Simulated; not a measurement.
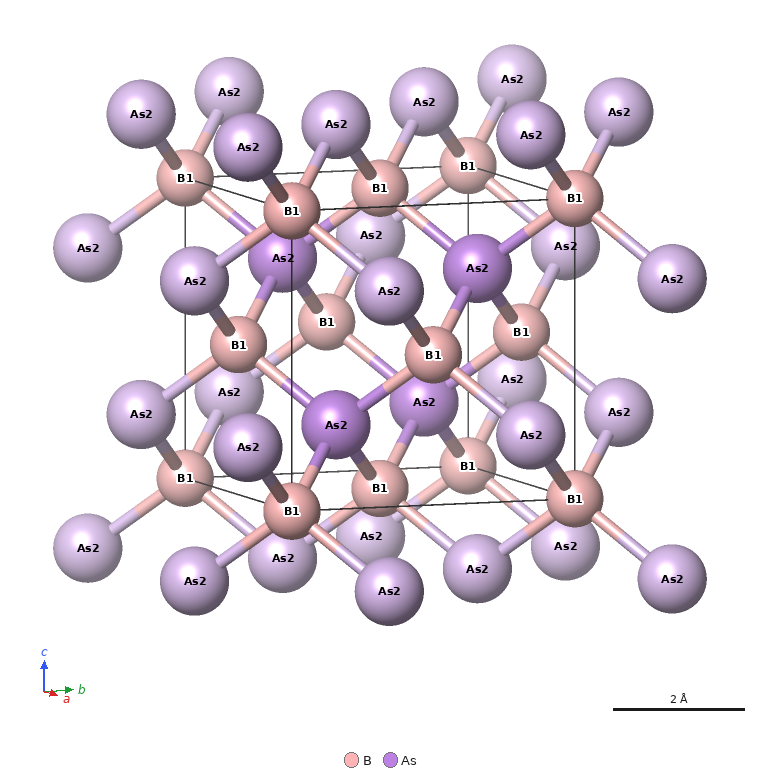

*The input geometry (ball-and-stick view of the cell 4 times as large as that of the calculation, set on its symmetry axes, seen slightly off an axis; neighbours outside the cell are drawn fainter; atoms are numbered from 1 in the order of the input).*

## Geometry relaxation, with input and output: BAs

System: BAs (F-43m, 2 atoms in the cell).
Method: DFT PBE, scalar-relativistic, plane waves, PAW, no spin polarisation.

The structure derives from an entry of the Crystallography Open Database. Figures and captions count atoms from 1; the log counts them from 0 in places.

The program's output:
```
Engine: dft, x86_64-unknown-linux-gnu
Pseudopotentials: kind: paw
Pseudopotential: B, paw, valence charge 3, recommended cutoff 420 eV (normal), B.paw
Pseudopotential: As, paw, valence charge 15, recommended cutoff 420 eV (normal), As.paw
Functional definition: PBE
  parameter kappa = 0.804
  parameter beta = 0.06672455060314922
  exchange = pbe_x(kappa = kappa, mu = beta*pi^2/3)
  correlation = pbe_c(beta = beta)
Crystal: 2 atoms, lattice volume = 24.737 Å³
Basis set: ecut = 420 eV, 531 PW (Γ), exchange–correlation on 48×48×48 points (8 copies of the dense FFT grid, shifted against one another)
Bands: 13, of which v1, the nominal top of the filled ones, is band 9 counted from 1 (8 counted from 0)
Symmetry: 24 space group operations
Space group: F-43m (ITA 216), of the structure as read, at distance tolerance 2.9e-5 Å
k-points: 29 of 512 (time reversal used)
Non-local potential: B, projectors of the file, l = 0: 2, l = 1: 2, l = 2: 1
Non-local potential: As, projectors of the file, l = 0: 2, l = 1: 2, l = 2: 3, l = 3: 1
PAW form: soft (Blöchl's): semilocal exchange-correlation on the pseudo side does not see the compensation charge
PAW one-centre angular grid: B, 110 points (default); XC on 64 Gauss nodes
PAW one-centre angular grid: As, 590 points (default); XC on 64 Gauss nodes
Initial density: superposition of atomic densities (neutral atoms: chi_scale 0, normalization atom), corrected by the library's trained network
Initial wavefunctions: pseudopotential atomic-orbital guess
Functional: x = pbe(κ = 0.804, μ = 0.2195149727645171), c = pbe(β = 0.06672455060314922)
SCF iter   1: F=—  HF=-5011.932980 eV  |F-HF|=—  |Δ(HF+E_count)|=         —  Δρ=1.16e-3  dr2=2.66e-4  ethr=1.77e-3  ⟨swp⟩=5.0  Hψ=2187  notcnv=0
preconditioner: auto → none  [insulator: Δε(μ)=1.104 eV  Ē_g=13.205 eV  σ=0.100 eV  W_gap=1.00  n_scr=8 (ndim 8)  ℏωp=21.1 eV  f_vac=0.000  D(μ)=0.00/eV (n_scr^D=0)  ε∞_Penn≈3.6]
SCF iter   2: F=—  HF=-5011.933035 eV  |F-HF|=—  |Δ(HF+E_count)|=   5.44e-5  Δρ=6.60e-4  dr2=7.01e-5  ethr=1.48e-6  ⟨swp⟩=2.4  Hψ=855  notcnv=0
SCF iter   3: F=—  HF=-5011.933059 eV  |F-HF|=—  |Δ(HF+E_count)|=   2.45e-5  Δρ=3.42e-4  dr2=1.48e-5  ethr=3.89e-7  ⟨swp⟩=2.0  Hψ=633  notcnv=0
SCF iter   4: F=—  HF=-5011.933087 eV  |F-HF|=—  |Δ(HF+E_count)|=   2.76e-5  Δρ=1.10e-4  dr2=2.34e-6  ethr=8.25e-8  ⟨swp⟩=3.0  Hψ=686  notcnv=0
SCF iter   5: F=—  HF=-5011.933089 eV  |F-HF|=—  |Δ(HF+E_count)|=   2.53e-6  Δρ=3.94e-5  dr2=4.77e-7  ethr=1.30e-8  ⟨swp⟩=3.0  Hψ=638  notcnv=0
SCF iter   6: F=-5011.933089 eV  HF=-5011.933089 eV  |F-HF|=5.28e-8  |Δ(HF+E_count)|=   1.61e-7  Δρ=1.19e-5  dr2=2.81e-8  ethr=5.56e-10  ⟨swp⟩=5.0  Hψ=1764  notcnv=0
SCF 1 converged in 6 iterations: F = -5011.933089 eV  dr2 = 2.81e-8
  greatest PAW one-centre occupation: 0.999 electrons in one spin orbital (limit 2), on the As atom at site 1 (counted from 0), in its partial waves of l = 2
relax step   1: F+E_penalty+E_count = -5011.93308901 eV  Δ(F+E_penalty+E_count) = +0.000e0 eV  max|allowed force component| = 2.319e-16 eV/Å  Δτ_max = 0.0000 Å  P = +19.547 GPa  Ω = 24.737 Å³  (6 SCF iters, dr2 threshold 1.00e-7 eV, accepted)
Initial density: handed on by an earlier stage of this run
Initial wavefunctions: pseudopotential atomic-orbital guess (no wavefunctions were taken with the density)
iter 1 solved again at ethr=9.88e-8 eV; its pass at ethr=3.10e-3 eV (dr2=1.78e-5 eV) is discarded
SCF iter   1: F=—  HF=-5011.933087 eV  |F-HF|=—  |Δ(HF+E_count)|=         —  Δρ=1.20e-5  dr2=2.88e-8  ethr=9.88e-8  ⟨swp⟩=2.5  Hψ=3029  notcnv=0
preconditioner: auto → none  [insulator: Δε(μ)=1.101 eV  Ē_g=13.204 eV  σ=0.100 eV  W_gap=1.00  n_scr=8 (ndim 8)  ℏωp=21.1 eV  f_vac=0.000  D(μ)=0.00/eV (n_scr^D=0)  ε∞_Penn≈3.6]
SCF iter   2: F=—  HF=-5011.933089 eV  |F-HF|=—  |Δ(HF+E_count)|=   1.80e-6  Δρ=5.32e-6  dr2=4.09e-9  ethr=1.60e-10  ⟨swp⟩=2.0  Hψ=639  notcnv=0
SCF iter   3: F=—  HF=-5011.933089 eV  |F-HF|=—  |Δ(HF+E_count)|=  1.33e-10  Δρ=2.68e-6  dr2=7.24e-10  ethr=4.00e-12  ⟨swp⟩=4.4  Hψ=1400  notcnv=0
SCF iter   4: F=-5011.933089 eV  HF=-5011.933089 eV  |F-HF|=1.18e-11  |Δ(HF+E_count)|=  7.82e-10  Δρ=4.53e-7  dr2=4.60e-11  ethr=4.00e-12  ⟨swp⟩=4.0  Hψ=1096  notcnv=0
SCF 2 converged in 4 iterations: F = -5011.933089 eV  dr2 = 4.60e-11
relax step   2: F+E_penalty+E_count = -5011.93308904 eV  Δ(F+E_penalty+E_count) = -3.302e-8 eV  max|allowed force component| = 2.683e-16 eV/Å  Δτ_max = 0.0000 Å  P = +19.547 GPa  Ω = 24.737 Å³  stress off target by 1.47e-1 GPa  SCF on the basis re-selected at this cell (its energy is not comparable with the rows above)  (4 SCF iters)
```

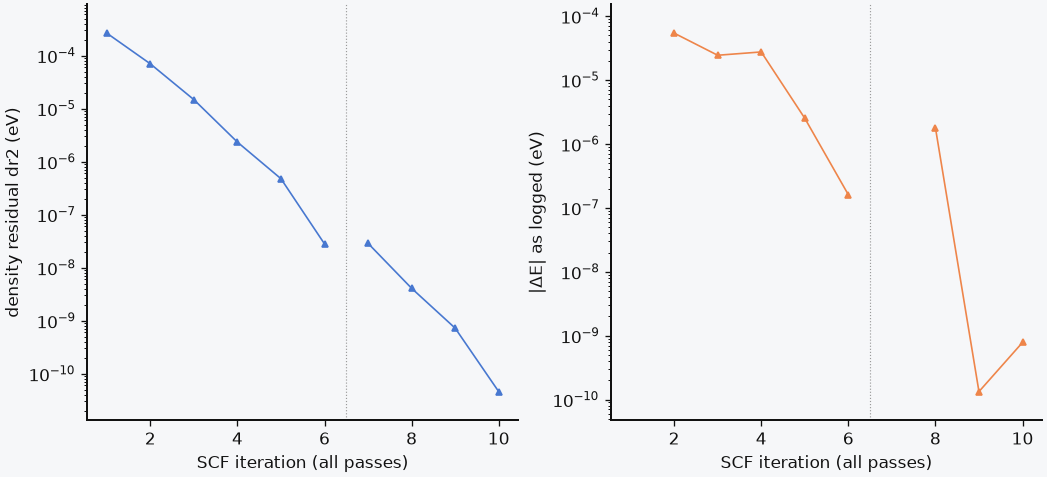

*Convergence of the self-consistent field: density residual dr2 and size of the energy change against the SCF iteration. The dotted lines part the SCF passes of the relaxation: geometry steps, rejected trials and re-solves on a re-selected basis.*

The passes take 6 and 4 iterations.

```
basis re-selected at this cell: Δ(F+E_penalty+E_count) = -3.302e-8 eV, ΔP = -0.001 GPa vs the last step (what re-selecting the basis moved, of the pressure what is left beyond the Pulay correction that the steps carried, after the strain that the cell walked since its last selection, with what the two solves' SCF thresholds leave and, on support functions, any second-order correction that the steps lacked; it is no measure of the basis error at this ecutwfc). This SCF's stress stands 1.47e-1 GPa from its target on what of the cell is left free (relax.cell.stress_tol is 3.00e-1 GPa) and its largest allowed force component is 2.68e-16 eV/Å (relax.f_tol is 5.00e-2 eV/Å): within both
SCF converged after 4 iterations
Free energy (F): -5011.933089 eV
Harris-Foulkes:  -5011.933089 eV  (|F-HF|=1.18e-11)
Internal energy: -5011.933089 eV  (E = F + TS)
E sigma→0 (E₀):  -5011.933089 eV
Fermi energy:    13.289075 eV
--- Per-component energies (eV) ---
  E_band       = -186.016058
  E_kinetic    = 156.589083
  E_local      = -1608.005596  (includes V_loc(G=0)·N_el)
  E_nonlocal   = -657.577319
  E_hartree    = 907.874013
  E_xc         = -113.064633
  E_vxc        = -119.811471  (∫ρ·V_xc dr)
  E_paw        = -1915.352489  (= ΣΔE_a)
  E_vpaw       = 227.041196  (= ΣTr[D̂ρ^β])
  E_aug_tail   = 0.000005  (compensation charges beyond the density's cutoff)
  E_ewald      = -1782.396153
  E_smearing   = -0.000000  (= −TS)
  E_closure    = 0.000000  (closes the sum)
  Σ components = -5011.933089   (vs F -5011.933089, Δ=0.00e0)
--- Forces (eV/Å), atoms counted from 1 ---
  atom   1  B      0.00000000     0.00000000     0.00000000
  atom   2  As     0.00000000    -0.00000000     0.00000000
  max |Σ_I F_I| component: 5.74e-16 eV/Å
--- Stress (GPa, compression-positive) ---
       19.546780      -0.000000      -0.000000
       -0.000000      19.546780       0.000000
        0.000000       0.000000      19.546780
  P = ⅓ Tr σ = 19.5468 GPa (195.468 kbar)
--- Band table (eV; the first three rows and the last of 29) ---
  k-point 0: bands = ["-23.2155", "-23.2155", "-23.2155", "-23.1837", "-23.1837", "-3.5843", "12.7414", "12.7414", "12.7414", "16.1515", "16.1515", "16.1515", "18.6760"]
  k-point 1: bands = ["-23.2148", "-23.2138", "-23.2138", "-23.1835", "-23.1835", "-3.3047", "10.6739", "12.2549", "12.2549", "16.5003", "16.7890", "16.7890", "19.6947"]
  k-point 2: bands = ["-23.2131", "-23.2103", "-23.2103", "-23.1827", "-23.1827", "-2.4860", "7.4824", "11.4788", "11.4788", "16.3249", "17.6226", "17.6226", "21.3175"]
  k-point 28: bands = ["-23.2103", "-23.2050", "-23.1927", "-23.1879", "-23.1792", "1.3310", "4.2347", "6.6441", "6.9618", "18.0244", "19.2343", "19.7737", "20.3978"]
--- Relaxed structure (1 steps of the walk, 1 accepted, 1 SCFs on fresh bases) ---
  F+E_penalty+E_count = -5011.93308904 eV   max|allowed force component| = 2.683e-16 eV/Å   (the final SCF, on the basis selected at the relaxed cell)
  cell:  # Å, volume = 24.7369 Å³
    - [0.0, 2.3126248191, 2.3126248191]
    - [2.3126248191, 0.0, 2.3126248191]
    - [2.3126248191, 2.3126248191, 0.0]
  atoms:
    - { symbol: B, position: [0.0, 0.0, 0.0] }
    - { symbol: As, position: [0.25, 0.25, 0.25] }
```

Trajectory as extended XYZ (Å, eV, eV/Å), 2 frames, from step=1 to step=2:
```
2
Lattice="0.0000 2.3126 2.3126 2.3126 0.0000 2.3126 2.3126 2.3126 0.0000" Properties=species:S:1:pos:R:3:forces:R:3 step=1 energy=-5011.93309 pressure_GPa=19.55
B     0.0000    0.0000    0.0000    0.0000   0.0000   0.0000
As    1.1563    1.1563    1.1563    0.0000   0.0000   0.0000
2
Lattice="0.0000 2.3126 2.3126 2.3126 0.0000 2.3126 2.3126 2.3126 0.0000" Properties=species:S:1:pos:R:3:forces:R:3 step=2 energy=-5011.93309 pressure_GPa=19.55
B     0.0000    0.0000    0.0000    0.0000   0.0000   0.0000
As    1.1563    1.1563    1.1563    0.0000   0.0000   0.0000
```

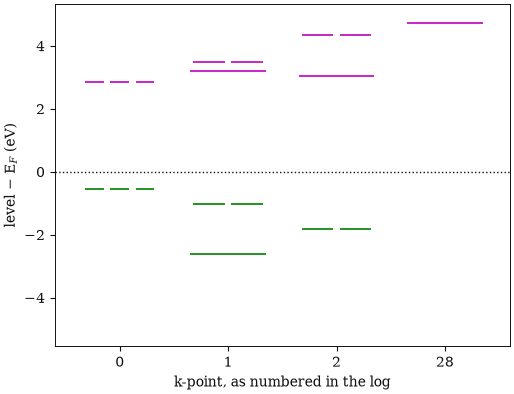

*Kohn–Sham levels near the Fermi level (dotted) at the few k-points that the log prints; levels within 0.02 eV of each other stand side by side.*

Among these points the highest filled and lowest empty levels are 3.41 eV apart; the gap on the full mesh, 1.10 eV, has an edge at a point that isn't printed.

This output came from the following input.

Input:
```yaml
crystal:
  lattice:
    - [0.0, 2.3126248191, 2.3126248191]
    - [2.3126248191, 0.0, 2.3126248191]
    - [2.3126248191, 2.3126248191, 0.0]
  atoms:
    - { symbol: B, position: [0.0, 0.0, 0.0] }
    - { symbol: As, position: [0.25, 0.25, 0.25] }
basis:
  ecutwfc: 420
kpoints:
  mp_grid: { grid: [8, 8, 8] }
hamiltonian:
  xc: pbe
scf:
  occupations: { method: gaussian, width: 0.1 }
output:
  forces: true
  stress: true
  eigenvalues: true
relax:
  adjacent_minimum: "off"
  f_tol: 0.05
  max_steps: 60
  cell: { stress_tol: 0.3, p_target: 19.4 }
```

Command:
```bash
dft run input.yaml --threads 1 --pin off --max-ram 2560MiB --backend cpu --events-out ev --progress --plain --runs-dir out
```

Results in brief:

```csv
quantity,value
outcome,converged
space group (tolerance 0.01 Å),F-43m (216)
electrons treated,18
free energy,−5011.9331 eV
Fermi energy,13.289 eV
gap on the k-point mesh,1.10 eV
pressure,19.55 GPa
final volume,24.74 Å³
largest force (length of the vector) at the end,under 0.001 eV/Å
final cell,"a = 3.271 Å, b = 3.271 Å, c = 3.271 Å, α = 60.00°, β = 60.00°, γ = 60.00°"
hardware,"1 thread of Intel Xeon @ 2.70GHz, 189 GiB of memory available, shared host"
wall time,2.7 s
peak memory,0.32 GiB
```

The cell was relaxed to the target pressure of the input; what is minimised is then the enthalpy E + pV.
